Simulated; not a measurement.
# HfO₂: a line through a two-coordinate scan, part 2 of 2

Aim: follow the energy of HfO₂ (Fm-3m, No. 225; 3 atoms in the cell) along one coordinate, c/a of the conventional cell, with the other held at volume per atom = 11.203 Å³.

DFT PBEsol, scalar-relativistic, plane waves, PAW. The steps go on from the part before.

## (11) Point (11.203 Å³, 1.101)

The input, input.yaml:

```yaml
crystal:
  lattice:
    - [0.0, 2.4803139275, 2.7315697283]
    - [2.4803139275, 0.0, 2.7315697283]
    - [2.4803139275, 2.4803139275, 0.0]
  atoms:
    - { symbol: Hf, position: [0.0, 0.0, 0.0] }
    - { symbol: O, position: [0.25, 0.25, 0.25] }
    - { symbol: O, position: [0.75, 0.75, 0.75] }
basis:
  ecutwfc: 520.0
kpoints:
  mp_grid: { grid: [8, 8, 8] }
hamiltonian:
  xc: pbesol
scf:
  occupations: { method: gaussian, width: 0.05 }
output:
  forces: true
  stress: true
  eigenvalues: true
  write_density: true
  write_potential: true
  elf: true
  volumetric_format: npy
```

Command:

```sh
$ dft run input.yaml --threads 1 --pin off --max-ram 2048MiB --backend cpu --events-out ev --progress --plain --runs-dir out
```

What it wrote (excerpt; [...] marks lines left out):

```text
[...]
SCF converged after 6 iterations
Free energy (F): -16724.740842 eV
[...]
E sigma→0 (E₀):  -16724.740842 eV
Fermi energy:    16.906261 eV
[...]
--- Forces (eV/Å), atoms counted from 1 ---
  atom   1  Hf     0.00000000     0.00000000     0.00000000
  atom   2  O      0.00000000    -0.00000000     0.00000000
  atom   3  O      0.00000000    -0.00000000     0.00000000
[...]
--- Stress (GPa, compression-positive) ---
        3.651261       0.000000       0.000000
        0.000000       3.651261       0.000000
        0.000000       0.000000     -39.958101
  P = ⅓ Tr σ = -10.8852 GPa (-108.852 kbar)
--- Band table (eV; the first three rows and the last of 59) ---
  k-point 0: bands = ["-45.8599", "-14.4121", "-14.4121", "-14.3418", "-3.2244", "-0.3642", "4.2054", "4.2054", "4.2233", "4.2724", "4.2769", "4.2769", "4.4706", "10.0959", "10.0959", "10.1503", "13.9499", "15.1532", "15.1532", "18.0937", "19.4724", "21.0438", "24.9818"]
[...]
```

Wall time 1.5 s (1 thread of AMD EPYC 9R45 (Zen 5), shared host); peak memory 0.39 GiB.

The maps below are laid out on this run's own conventional cell (a, b, c = 3.508, 3.508, 5.463 Å).

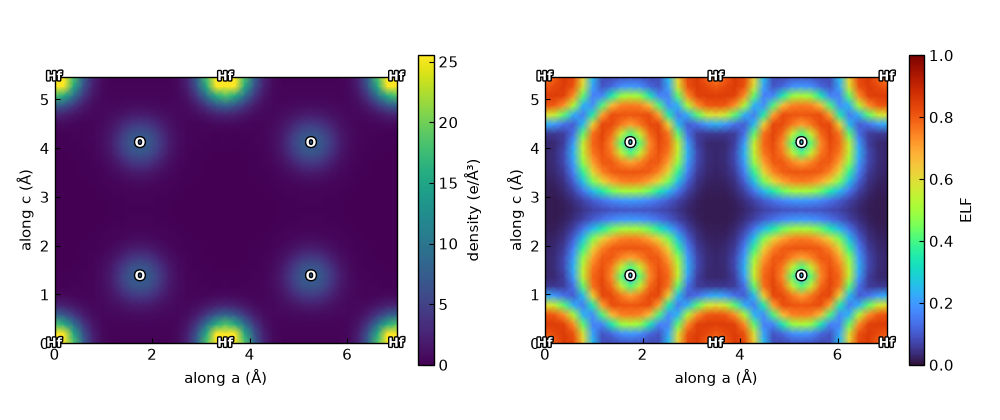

Density (left) and ELF (right) in a lattice plane of the grid's cell (edges 3.51 and 5.46 Å, at 0.000 of the third edge), which holds Hf and O. Only atoms in the plane are labelled; the density scale stops at 25.52 e/Å³. Both are smooth fields of the valence electrons: close to the nuclei they are not physical.

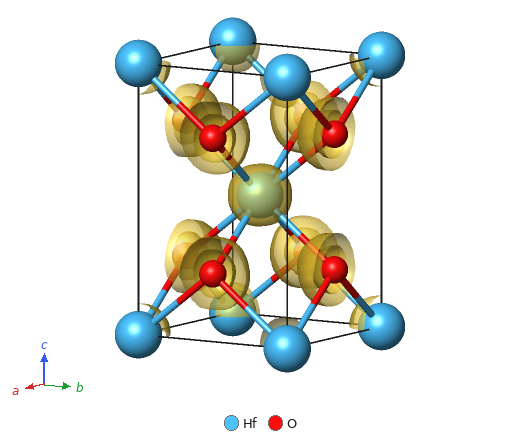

Surface of ELF = 0.78, drawn in one cell.

Outside the cores ELF peaks at 0.84 in the shell around O, 0.6 Å from O.

On the map this point reads 116 meV/atom.

## (12) Grid point (11.203 Å³, 1.128)

The input, input.yaml:

```yaml
crystal:
  lattice:
    - [0.0, 2.4604421965, 2.7758708861]
    - [2.4604421965, 0.0, 2.7758708861]
    - [2.4604421965, 2.4604421965, 0.0]
  atoms:
    - { symbol: Hf, position: [0.0, 0.0, 0.0] }
    - { symbol: O, position: [0.25, 0.25, 0.25] }
    - { symbol: O, position: [0.75, 0.75, 0.75] }
basis:
  ecutwfc: 520.0
kpoints:
  mp_grid: { grid: [8, 8, 8] }
hamiltonian:
  xc: pbesol
scf:
  occupations: { method: gaussian, width: 0.05 }
output:
  forces: true
  stress: true
  eigenvalues: true
```

Command:

```sh
$ dft run input.yaml --threads 1 --pin off --max-ram 2048MiB --backend cpu --events-out ev --progress --plain --runs-dir out
```

What it wrote (excerpt; [...] marks lines left out):

```text
[...]
SCF converged after 6 iterations
Free energy (F): -16724.574535 eV
[...]
E sigma→0 (E₀):  -16724.574535 eV
Fermi energy:    16.834089 eV
[...]
--- Forces (eV/Å), atoms counted from 1 ---
  atom   1  Hf    -0.00000000     0.00000000    -0.00000000
  atom   2  O     -0.00000000     0.00000000     0.00000000
  atom   3  O     -0.00000000     0.00000000     0.00000000
[...]
--- Stress (GPa, compression-positive) ---
        7.629929       0.000000       0.000000
        0.000000       7.629929       0.000000
        0.000000      -0.000000     -47.359236
  P = ⅓ Tr σ = -10.6998 GPa (-106.998 kbar)
--- Band table (eV; the first three rows and the last of 59) ---
  k-point 0: bands = ["-45.8710", "-14.4273", "-14.4273", "-14.3386", "-3.2094", "-0.3018", "4.1899", "4.1899", "4.2146", "4.2596", "4.2661", "4.2661", "4.4572", "10.1464", "10.1464", "10.1986", "13.8023", "15.2952", "15.2952", "17.8071", "19.5849", "21.2107", "24.8200"]
[...]
```

Wall time 1.5 s (1 thread of AMD EPYC 9R45 (Zen 5), shared host); peak memory 0.41 GiB.

On the map this point reads 171 meV/atom.

## (13) What came out

What follows sums up all 2 parts.

| c/a of the conventional cell | step | energy (meV/atom) | slope (meV/atom per unit) | pressure (GPa) | band gap on the k-mesh (eV) |
| --- | --- | --- | --- | --- | --- |
| 0.886 | 3 | 168 | −2809 | −10.45 | 2.04 |
| 0.908 | – | 114 | −2186 | −10.75 | 2.41 |
| 0.930 | 4 | 72 | −1595 | −10.98 | 2.76 |
| 0.953 | 5 | 43 | −1038 | −11.12 | 3.10 |
| 0.976 | 6 | 25 | −506 | −11.21 | 3.39 |
| 1.000 | 7 | 19 | 0 | −11.23 | 3.58 |
| 1.024 | 8 | 25 | 486 | −11.21 | 3.46 |
| 1.049 | 9 | 43 | 954 | −11.14 | 3.15 |
| 1.075 | 10 | 73 | 1406 | −11.03 | 2.78 |
| 1.101 | 11 | 116 | 1846 | −10.88 | 2.38 |
| 1.128 | 12 | 171 | 2272 | −10.70 | 1.95 |

Energies count from the relaxed crystal. Rows without a step come from runs not printed here or follow by symmetry. Slopes come from the forces (and the stress, where the cell changes), not from differences of energies.

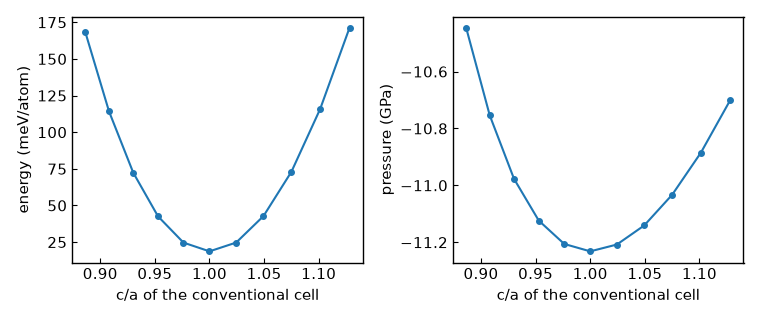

Energy and pressure along the line.

What this shows: Along the line the energy is lowest at 1.000, 19 meV/atom from the zero. Energies and slopes round the minimum, fitted together, put the minimum at 1.0001, with a curvature of about 21000 meV/atom per (unit)². The highest point computed, at 1.128, lies 153 meV/atom above the lowest. This is one cut through a surface in two coordinates; the map's lowest point lies off it. These runs have no spin-orbit coupling; with Hf it would split and shift bands.

These are semilocal Kohn-Sham gaps, which aren't the measured quantity. Such gaps usually fall short of the measured ones.
